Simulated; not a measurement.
**CeAl: single-point calculation (part 1 of 2)**

CeAl (Pm-3m, 2 atoms in the cell), computed with DFT, PBE, PAW with the program's default frozen-core files, fully relativistic files with spin-orbit coupling.

The structure derives from a Materials Project entry. It belongs to a series of runs on one base structure; here: spin-orbit coupling, moments along 111, PAW files. Figures and captions count atoms from 1; the log counts them from 0 in places.

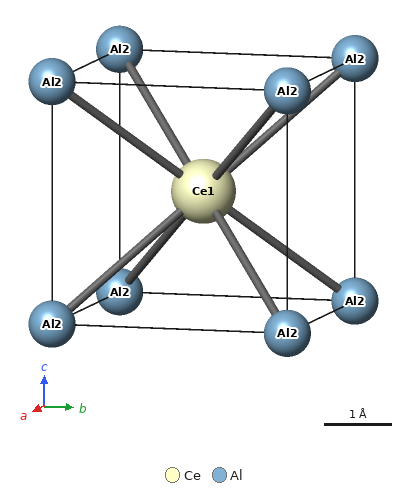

Fig. 1: The structure as given in the input (ball-and-stick view of the cell of the calculation, seen slightly off an axis; atoms are numbered from 1 in the order of the input). Near neighbours in the crystal (not all of them lie inside the picture): Ce has 8 Al at 3.18 Å; Al has 8 Ce at 3.18 Å.

### Input file
```yaml
crystal:
  lattice:
    - [3.673359, 0.0, 0.0]
    - [0.0, 3.673359, 0.0]
    - [0.0, 0.0, 3.673359]
  atoms:
    - { symbol: Ce, position: [0.5, 0.5, 0.5], spin: 0.7, spin_axis: [0.57735027, 0.57735027, 0.57735027] }
    - { symbol: Al, position: [0.0, 0.0, 0.0] }
magnetization:
  noncollinear: true
  spin_orbit: true
kpoints:
  mp_grid: { grid: [8, 8, 8] }
scf:
  occupations: { method: fermi_dirac, width: 0.025 }
  convergence: { dr2_threshold: 1.0e-09 }
  max_iter: 120
hamiltonian:
  xc: pbe
  pseudopotentials: { kind: paw_fr }
output:
  eigenvalues: false
  hubbard: { sites: [{ species: Ce, l: f }] }
  write_density: true
  write_potential: true
  elf: true
  volumetric_format: npy
```

Machine: 2 threads of Intel Xeon (Granite Rapids), 64 GiB of memory available, shared host.

Command:
```bash
dft run input.yaml --threads 2 --pin off --max-ram 4096MiB --backend cpu --events-out ev --progress --plain --runs-dir out
```

### Log
```
settings of this run that can trade accuracy for cost: output.eigenvalues: false. Do not mix this run's numbers with those of runs without the same settings; the input reference describes each key
Ce: projections on atomic orbitals take those of the free atom [Kr 4d10] 4f1 5s2 5p6 5d1 6s2, of charge +0.00 (hamiltonian.pseudopotentials.projection_atoms); the dataset's partial waves leave at most 7.5e-7 of an orbital's norm unspanned inside its sphere
band count auto-derived: 36, from the close of a first SCF at 24 (N_el = 15.0; filled up to band 15; 24 by the electrons, moments and atoms)
Engine: dft, x86_64-unknown-linux-gnu
Pseudopotentials: kind: paw_fr
Pseudopotential: Ce, paw_fr, valence charge 12, recommended cutoff 420 eV (normal), Ce.paw#standard-fr
Pseudopotential: Al, paw_fr, valence charge 3, recommended cutoff 420 eV (normal), Al.paw#standard-fr
Functional definition: PBE
  parameter kappa = 0.804
  parameter beta = 0.06672455060314922
  exchange = pbe_x(kappa = kappa, mu = beta*pi^2/3)
  correlation = pbe_c(beta = beta)
Crystal: 2 atoms, lattice volume = 49.567 Å³
Basis set: ecut = 420 eV, 949 PW (Γ)
Bands: 24, of which v1, the nominal top of the filled ones, is band 15 counted from 1 (14 counted from 0)
Symmetry: 6 space group operations + 6 with time reversal
Magnetic group: BNS 166.101 (UNI 1331), of the structure as read, at distance tolerance 3.7e-5 Å
k-points: 65 of 512 (time reversal used)
Projection manifold: j_resolved (fully-relativistic pseudo-atomic orbitals)
Non-local potential: Ce, projectors of the file, l = 0: 3, l = 1: 4, l = 2: 4, l = 3: 6
Non-local potential: Al, projectors of the file, l = 0: 2, l = 1: 4, l = 2: 2
PAW form: soft (Blöchl's): semilocal exchange-correlation on the pseudo side does not see the compensation charge
PAW one-centre angular grid: Ce, 590 points (default); XC on 64 Gauss nodes
PAW one-centre angular grid: Al, 110 points (default); XC on 64 Gauss nodes
Initial density: superposition of atomic densities (chi_scale 0.1, normalization cell)
Starting moments: Σ|m| = 0.7 μB on 1 of 2 sites
Initial wavefunctions: pseudopotential atomic-orbital guess
Functional: x = pbe(κ = 0.804, μ = 0.2195149727645171), c = pbe(β = 0.06672455060314922)
SCF iter   1: F=—  HF=-7123.401035 eV  |F-HF|=—  |Δ(HF+E_count)|=         —  Δρ=1.90e-1  dr2=1.27e1  dr2_m=7.79e-2  ethr=3.10e-3  |M|=2.93e-1 ∫|m|=2.95e-1 μB  |m|>n=0.0e0 m-floor=0.0e0 τ_xc=1.3e-15 mc-row=0.0e0  β_m=0.30  ⟨swp⟩=6.5  Hψ=10096  notcnv=0
preconditioner: auto → none  [metal: Δε(μ)=0.027 eV  Ē_g=4.883 eV  σ=0.025 eV  W_gap=0.26  n_scr=6 (ndim 8)  ℏωp=14.0 eV  f_vac=0.002  D(μ)=4.93/eV (n_scr^D=80)  sad-step TF]
SCF iter   2: F=—  HF=-7120.132837 eV  |F-HF|=—  |Δ(HF+E_count)|=    3.27e0  Δρ=1.20e-1  dr2=4.53e0  dr2_m=3.02e-2  ethr=3.10e-3  |M|=3.85e-1 ∫|m|=3.85e-1 μB  |m|>n=0.0e0 m-floor=0.0e0 τ_xc=1.9e-5 mc-row=0.0e0  β_m=0.30  ⟨swp⟩=8.6  Hψ=6241  notcnv=0  defer=124
SCF iter   3: F=—  HF=-7124.290625 eV  |F-HF|=—  |Δ(HF+E_count)|=    4.16e0  Δρ=4.26e-1  dr2=9.53e1  dr2_m=2.60e0  ethr=3.10e-3  |M|=1.57e0 ∫|m|=1.57e0 μB  |m|>n=0.0e0 m-floor=0.0e0 τ_xc=7.6e-5 mc-row=0.0e0  β_m=1.00  ⟨swp⟩=12.8  Hψ=11947  notcnv=0  defer=248
SCF iter   4: F=—  HF=-7119.339804 eV  |F-HF|=—  |Δ(HF+E_count)|=    4.95e0  Δρ=3.33e-2  dr2=1.21e-1  dr2_m=2.24e-1  ethr=3.10e-3  |M|=7.34e-1 ∫|m|=7.35e-1 μB  |m|>n=0.0e0 m-floor=0.0e0 τ_xc=2.6e-3 mc-row=0.0e0  β_m=0.30  ⟨swp⟩=11.9  Hψ=11509  notcnv=0  defer=90
SCF iter   5: F=—  HF=-7121.562649 eV  |F-HF|=—  |Δ(HF+E_count)|=    2.22e0  Δρ=1.35e-1  dr2=8.97e0  dr2_m=2.34e-1  ethr=8.07e-4  |M|=3.38e-1 ∫|m|=3.38e-1 μB  |m|>n=0.0e0 m-floor=0.0e0 τ_xc=1.8e-3 mc-row=0.0e0  β_m=0.30  ⟨swp⟩=11.1  Hψ=8265  notcnv=0  defer=43
SCF iter   6: F=—  HF=-7120.468598 eV  |F-HF|=—  |Δ(HF+E_count)|=    1.09e0  Δρ=1.04e-1  dr2=5.68e0  dr2_m=1.03e-1  ethr=8.07e-4  |M|=3.31e-1 ∫|m|=3.31e-1 μB  |m|>n=0.0e0 m-floor=0.0e0 τ_xc=9.8e-4 mc-row=0.0e0  β_m=0.30  ⟨swp⟩=7.7  Hψ=5152  notcnv=0  defer=175
SCF iter   7: F=—  HF=-7120.099533 eV  |F-HF|=—  |Δ(HF+E_count)|=   3.69e-1  Δρ=8.75e-2  dr2=4.05e0  dr2_m=4.84e-2  ethr=8.07e-4  |M|=3.12e-1 ∫|m|=3.12e-1 μB  |m|>n=0.0e0 m-floor=0.0e0 τ_xc=6.2e-4 mc-row=0.0e0  β_m=0.30  ⟨swp⟩=8.1  Hψ=4577  notcnv=0  defer=169
SCF iter   8: F=—  HF=-7119.877407 eV  |F-HF|=—  |Δ(HF+E_count)|=   2.22e-1  Δρ=7.41e-2  dr2=2.88e0  dr2_m=2.27e-2  ethr=8.07e-4  |M|=3.04e-1 ∫|m|=3.04e-1 μB  |m|>n=0.0e0 m-floor=0.0e0 τ_xc=4.2e-4 mc-row=0.0e0  β_m=0.30  ⟨swp⟩=7.9  Hψ=4346  notcnv=0  defer=142
SCF iter   9: F=—  HF=-7119.556114 eV  |F-HF|=—  |Δ(HF+E_count)|=   3.21e-1  Δρ=3.71e-2  dr2=7.31e-1  dr2_m=1.00e-2  ethr=8.07e-4  |M|=3.72e-1 ∫|m|=3.73e-1 μB  |m|>n=0.0e0 m-floor=0.0e0 τ_xc=3.1e-4 mc-row=0.0e0  β_m=1.00  ⟨swp⟩=8.8  Hψ=6079  notcnv=0  defer=141
SCF iter  10: F=—  HF=-7119.527406 eV  |F-HF|=—  |Δ(HF+E_count)|=   2.87e-2  Δρ=2.92e-2  dr2=4.50e-1  dr2_m=8.41e-4  ethr=8.07e-4  |M|=3.92e-1 ∫|m|=3.93e-1 μB  |m|>n=0.0e0 m-floor=0.0e0 τ_xc=2.6e-4 mc-row=0.0e0  β_m=1.00  ⟨swp⟩=6.5  Hψ=3530  notcnv=0  defer=90
SCF iter  11: F=—  HF=-7119.480806 eV  |F-HF|=—  |Δ(HF+E_count)|=   4.66e-2  Δρ=6.27e-3  dr2=4.14e-3  dr2_m=1.34e-2  ethr=8.07e-4  |M|=4.55e-1 ∫|m|=4.59e-1 μB  |m|>n=0.0e0 m-floor=0.0e0 τ_xc=3.1e-4 mc-row=0.0e0  β_m=1.00  ⟨swp⟩=6.8  Hψ=4168  notcnv=0  defer=95
SCF iter  12: F=—  HF=-7119.489903 eV  |F-HF|=—  |Δ(HF+E_count)|=   9.10e-3  Δρ=1.59e-2  dr2=1.27e-1  dr2_m=3.01e-4  ethr=2.76e-5  |M|=4.65e-1 ∫|m|=4.68e-1 μB  |m|>n=0.0e0 m-floor=0.0e0 τ_xc=4.2e-4 mc-row=0.0e0  β_m=0.30  ⟨swp⟩=8.4  Hψ=5507  notcnv=0  defer=82
SCF iter  13: F=—  HF=-7119.484328 eV  |F-HF|=—  |Δ(HF+E_count)|=   5.58e-3  Δρ=8.09e-3  dr2=3.31e-2  dr2_m=1.31e-2  ethr=2.76e-5  |M|=5.26e-1 ∫|m|=5.32e-1 μB  |m|>n=0.0e0 m-floor=0.0e0 τ_xc=5.0e-4 mc-row=0.0e0  β_m=1.00  ⟨swp⟩=8.5  Hψ=6257  notcnv=0  defer=131
SCF iter  14: F=—  HF=-7119.479897 eV  |F-HF|=—  |Δ(HF+E_count)|=   4.43e-3  Δρ=1.97e-3  dr2=1.15e-3  dr2_m=1.32e-3  ethr=2.76e-5  |M|=5.56e-1 ∫|m|=5.61e-1 μB  |m|>n=0.0e0 m-floor=0.0e0 τ_xc=1.3e-3 mc-row=0.0e0  β_m=1.00  ⟨swp⟩=7.5  Hψ=5148  notcnv=0  defer=85
SCF iter  15: F=—  HF=-7119.484191 eV  |F-HF|=—  |Δ(HF+E_count)|=   4.29e-3  Δρ=2.47e-3  dr2=2.68e-4  dr2_m=2.08e-3  ethr=7.69e-6  |M|=6.02e-1 ∫|m|=6.07e-1 μB  |m|>n=0.0e0 m-floor=0.0e0 τ_xc=8.7e-4 mc-row=0.0e0  β_m=1.00  ⟨swp⟩=5.9  Hψ=3554  notcnv=0  defer=101
SCF iter  16: F=—  HF=-7119.485745 eV  |F-HF|=—  |Δ(HF+E_count)|=   1.55e-3  Δρ=1.61e-3  dr2=9.43e-5  dr2_m=8.82e-4  ethr=1.79e-6  |M|=6.36e-1 ∫|m|=6.41e-1 μB  |m|>n=0.0e0 m-floor=0.0e0 τ_xc=1.1e-3 mc-row=0.0e0  β_m=0.30  ⟨swp⟩=6.4  Hψ=4683  notcnv=0  defer=79
Mixer restart at iter 16: flushing history
spin-set hold released at iteration 16 (site moments' squared step at or under half its running peak, from the soft ceiling on): the magnetisation degrees of freedom join the quasi-Newton model from the next iteration; the mixer history was flushed
SCF iter  17: F=—  HF=-7119.488838 eV  |F-HF|=—  |Δ(HF+E_count)|=   3.09e-3  Δρ=3.26e-3  dr2=2.18e-3  dr2_m=3.62e-3  ethr=6.29e-7  |M|=6.69e-1 ∫|m|=6.74e-1 μB  |m|>n=0.0e0 m-floor=0.0e0 τ_xc=1.2e-3 mc-row=0.0e0  β_m=0.65  ⟨swp⟩=6.4  Hψ=4973  notcnv=0  defer=42
SCF iter  18: F=—  HF=-7119.492624 eV  |F-HF|=—  |Δ(HF+E_count)|=   3.79e-3  Δρ=2.86e-3  dr2=3.56e-3  dr2_m=2.80e-3  ethr=6.29e-7  |M|=7.03e-1 ∫|m|=7.08e-1 μB  |m|>n=0.0e0 m-floor=0.0e0 τ_xc=1.4e-3 mc-row=0.0e0  β_m=0.78  ⟨swp⟩=8.3  Hψ=6214  notcnv=0  defer=55
SCF iter  19: F=—  HF=-7119.505368 eV  |F-HF|=—  |Δ(HF+E_count)|=   1.27e-2  Δρ=1.37e-2  dr2=1.00e-1  dr2_m=1.21e-2  ethr=6.29e-7  |M|=7.77e-1 ∫|m|=7.84e-1 μB  |m|>n=0.0e0 m-floor=0.0e0 τ_xc=2.1e-3 mc-row=0.0e0  β_m=0.46  ⟨swp⟩=9.8  Hψ=8164  notcnv=0  defer=80  recentre
SCF iter  20: F=—  HF=-7119.496512 eV  |F-HF|=—  |Δ(HF+E_count)|=   8.86e-3  Δρ=2.12e-3  dr2=1.89e-4  dr2_m=1.53e-3  ethr=6.29e-7  |M|=7.67e-1 ∫|m|=7.72e-1 μB  |m|>n=0.0e0 m-floor=0.0e0 τ_xc=2.1e-3 mc-row=0.0e0  β_m=0.26  ⟨swp⟩=9.4  Hψ=7634  notcnv=0  defer=54
SCF iter  21: F=—  HF=-7119.501259 eV  |F-HF|=—  |Δ(HF+E_count)|=   4.75e-3  Δρ=2.16e-3  dr2=9.64e-4  dr2_m=1.60e-3  ethr=6.29e-7  |M|=7.84e-1 ∫|m|=7.91e-1 μB  |m|>n=0.0e0 m-floor=0.0e0 τ_xc=3.2e-3 mc-row=0.0e0  β_m=0.49  ⟨swp⟩=8.4  Hψ=6901  notcnv=0  defer=107
SCF iter  22: F=—  HF=-7119.501906 eV  |F-HF|=—  |Δ(HF+E_count)|=   6.47e-4  Δρ=4.31e-3  dr2=1.78e-3  dr2_m=6.33e-3  ethr=6.29e-7  |M|=7.90e-1 ∫|m|=7.99e-1 μB  |m|>n=0.0e0 m-floor=0.0e0 τ_xc=4.2e-3 mc-row=0.0e0  β_m=0.62  ⟨swp⟩=7.7  Hψ=6502  notcnv=0  defer=102  recentre
SCF iter  23: F=—  HF=-7119.497836 eV  |F-HF|=—  |Δ(HF+E_count)|=   4.07e-3  Δρ=4.77e-3  dr2=5.83e-4  dr2_m=7.74e-3  ethr=6.29e-7  |M|=7.64e-1 ∫|m|=7.69e-1 μB  |m|>n=0.0e0 m-floor=0.0e0 τ_xc=1.8e-3 mc-row=0.0e0  β_m=0.50  ⟨swp⟩=9.6  Hψ=7756  notcnv=0  defer=135
SCF iter  24: F=—  HF=-7119.501179 eV  |F-HF|=—  |Δ(HF+E_count)|=   3.34e-3  Δρ=2.20e-3  dr2=1.27e-4  dr2_m=1.65e-3  ethr=6.29e-7  |M|=7.75e-1 ∫|m|=7.81e-1 μB  |m|>n=0.0e0 m-floor=0.0e0 τ_xc=2.6e-3 mc-row=0.0e0  β_m=0.55  ⟨swp⟩=7.5  Hψ=6451  notcnv=0  defer=66
SCF iter  25: F=—  HF=-7119.502373 eV  |F-HF|=—  |Δ(HF+E_count)|=   1.19e-3  Δρ=3.07e-4  dr2=1.41e-5  dr2_m=3.21e-5  ethr=6.29e-7  |M|=7.76e-1 ∫|m|=7.83e-1 μB  |m|>n=0.0e0 m-floor=0.0e0 τ_xc=3.2e-3 mc-row=0.0e0  β_m=0.77  ⟨swp⟩=7.2  Hψ=5529  notcnv=0  defer=79
SCF iter  26: F=—  HF=-7119.502480 eV  |F-HF|=—  |Δ(HF+E_count)|=   1.07e-4  Δρ=2.23e-4  dr2=2.07e-5  dr2_m=3.46e-6  ethr=9.40e-8  |M|=7.73e-1 ∫|m|=7.81e-1 μB  |m|>n=0.0e0 m-floor=0.0e0 τ_xc=3.3e-3 mc-row=0.0e0  β_m=0.89  ⟨swp⟩=5.7  Hψ=5179  notcnv=0  defer=23
SCF iter  27: F=—  HF=-7119.502490 eV  |F-HF|=—  |Δ(HF+E_count)|=   1.05e-5  Δρ=8.17e-5  dr2=1.51e-6  dr2_m=2.28e-6  ethr=9.40e-8  |M|=7.70e-1 ∫|m|=7.78e-1 μB  |m|>n=0.0e0 m-floor=0.0e0 τ_xc=3.3e-3 mc-row=0.0e0  β_m=0.89  ⟨swp⟩=4.0  Hψ=3595  notcnv=0  defer=10
SCF iter  28: F=—  HF=-7119.502494 eV  |F-HF|=—  |Δ(HF+E_count)|=   3.06e-6  Δρ=4.46e-5  dr2=8.00e-7  dr2_m=6.87e-8  ethr=1.00e-8  |M|=7.70e-1 ∫|m|=7.78e-1 μB  |m|>n=0.0e0 m-floor=0.0e0 τ_xc=3.4e-3 mc-row=0.0e0  β_m=0.69  ⟨swp⟩=3.4  Hψ=3283  notcnv=0  defer=3
SCF iter  29: F=—  HF=-7119.502494 eV  |F-HF|=—  |Δ(HF+E_count)|=   2.97e-8  Δρ=1.37e-5  dr2=4.20e-8  dr2_m=1.97e-8  ethr=5.34e-9  |M|=7.70e-1 ∫|m|=7.78e-1 μB  |m|>n=0.0e0 m-floor=0.0e0 τ_xc=3.4e-3 mc-row=0.0e0  β_m=0.65  ⟨swp⟩=3.2  Hψ=2999  notcnv=0  defer=2
SCF iter  30: F=—  HF=-7119.502494 eV  |F-HF|=—  |Δ(HF+E_count)|=   5.80e-8  Δρ=3.88e-6  dr2=3.14e-9  dr2_m=2.60e-9  ethr=2.80e-10  |M|=7.70e-1 ∫|m|=7.78e-1 μB  |m|>n=0.0e0 m-floor=0.0e0 τ_xc=3.4e-3 mc-row=0.0e0  β_m=0.83  ⟨swp⟩=3.7  Hψ=3274  notcnv=0  defer=1
SCF iter  31: F=—  HF=-7119.502494 eV  |F-HF|=—  |Δ(HF+E_count)|=   1.89e-9  Δρ=3.66e-6  dr2=7.32e-9  dr2_m=6.99e-10  ethr=2.10e-11  |M|=7.70e-1 ∫|m|=7.78e-1 μB  |m|>n=0.0e0 m-floor=0.0e0 τ_xc=3.4e-3 mc-row=0.0e0  β_m=0.81  ⟨swp⟩=3.6  Hψ=3230  notcnv=0  defer=1
SCF iter  32: F=-7119.502494 eV  HF=-7119.502494 eV  |F-HF|=3.64e-11  |Δ(HF+E_count)|=   1.96e-9  Δρ=4.49e-7  dr2=4.17e-11  dr2_m=3.16e-11  ethr=6.67e-12  |M|=7.70e-1 ∫|m|=7.78e-1 μB  |m|>n=0.0e0 m-floor=0.0e0 τ_xc=3.4e-3 mc-row=0.0e0  ⟨swp⟩=2.6  Hψ=5649  notcnv=0
SCF 1, on 24 bands, converged in 32 iterations: F = -7119.502494 eV; the run's SCF on all bands comes behind
  greatest PAW one-centre occupation: 0.978 electrons in one spin orbital (limit 2), on the Ce atom at site 0 (counted from 0), in its partial waves of l = 0
The result of the SCF on 24 bands, without forces or a stress, told ahead of the SCF on all bands, whose result is the run's:
SCF converged after 32 iterations
Magnetization: |M| = 0.7698 μB,  M = (+0.4445, +0.4445, +0.4445) μB
Absolute magnetization: 0.8032 μB (∫|m|, with the PAW one-centre terms)
  site 0: m = (+0.3706, +0.3706, +0.3706) μB, |m| = 0.6419 μB  (R = 1.31 Å)
  site 1: m = (+0.0226, +0.0226, +0.0226) μB, |m| = 0.0392 μB  (R = 1.31 Å)
Free energy (F): -7119.502494 eV
Harris-Foulkes:  -7119.502494 eV  (|F-HF|=3.64e-11)
Internal energy: -7119.488899 eV  (E = F + TS)
E sigma→0 (E₀):  -7119.495696 eV
Entropy (-TS):   -0.013595 eV (-6.797 meV/atom)
Fermi energy:    11.130946 eV
--- Per-component energies (eV) ---
  E_band       = -23.049669
  E_kinetic    = 392.031857
  E_local      = -466.356033  (includes V_loc(G=0)·N_el)
  E_nonlocal   = -29.795450
  E_hartree    = 162.554559
  E_xc         = -261.924679
  E_vxc        = -275.390177  (∫ρ·V_xc dr)
  E_paw        = -5951.975943  (= ΣΔE_a)
  E_vpaw       = 31.351019  (= ΣTr[D̂ρ^β])
  E_aug_tail   = -0.000002  (compensation charges beyond the density's cutoff)
  E_ewald      = -964.023207
  E_smearing   = -0.013595  (= −TS)
  E_closure    = 0.000000  (closes the sum)
  Σ components = -7119.502494   (vs F -7119.502494, Δ=0.00e0)
Bands: 36, of which v1, the nominal top of the filled ones, is band 15 counted from 1 (14 counted from 0)
Projection manifold: j_resolved (fully-relativistic pseudo-atomic orbitals)
Initial density: handed on by an earlier stage of this run
Starting moments: Σ|m| = 0.7 μB on 1 of 2 sites; this step starts from the density that it was given
iter 1 solved again at ethr=1.10e-8 eV; its pass at ethr=3.10e-3 eV (dr2=1.65e-6 eV) is discarded
SCF iter   1: F=—  HF=-7119.502494 eV  |F-HF|=—  |Δ(HF+E_count)|=         —  Δρ=5.95e-7  dr2=8.05e-11  dr2_m=3.33e-11  ethr=1.10e-8  |M|=7.70e-1 ∫|m|=7.78e-1 μB  |m|>n=0.0e0 m-floor=0.0e0 τ_xc=3.4e-3 mc-row=0.0e0  β_m=0.30  ⟨swp⟩=4.2  Hψ=19473  notcnv=0
preconditioner: auto → none  [metal: Δε(μ)=0.005 eV  Ē_g=8.936 eV  σ=0.025 eV  W_gap=0.05  n_scr=6 (ndim 8)  ℏωp=17.5 eV  f_vac=0.002  D(μ)=6.44/eV (n_scr^D=92)]
SCF iter   2: F=-7119.502494 eV  HF=-7119.502494 eV  |F-HF|=2.04e-10  |Δ(HF+E_count)|=   4.78e-8  Δρ=6.92e-7  dr2=2.66e-10  dr2_m=2.67e-11  ethr=1.00e-12  |M|=7.70e-1 ∫|m|=7.78e-1 μB  |m|>n=0.0e0 m-floor=0.0e0 τ_xc=3.4e-3 mc-row=0.0e0  ⟨swp⟩=4.6  Hψ=5291  notcnv=0
SCF 2 converged in 2 iterations: F = -7119.502494 eV  dr2 = 2.66e-10
```

The run behind this (2 atoms in its input) needed 30 s (wall time) on 2 threads of Intel Xeon 6975P-C (Granite Rapids). The machine was shared with other jobs. The program was a development build.
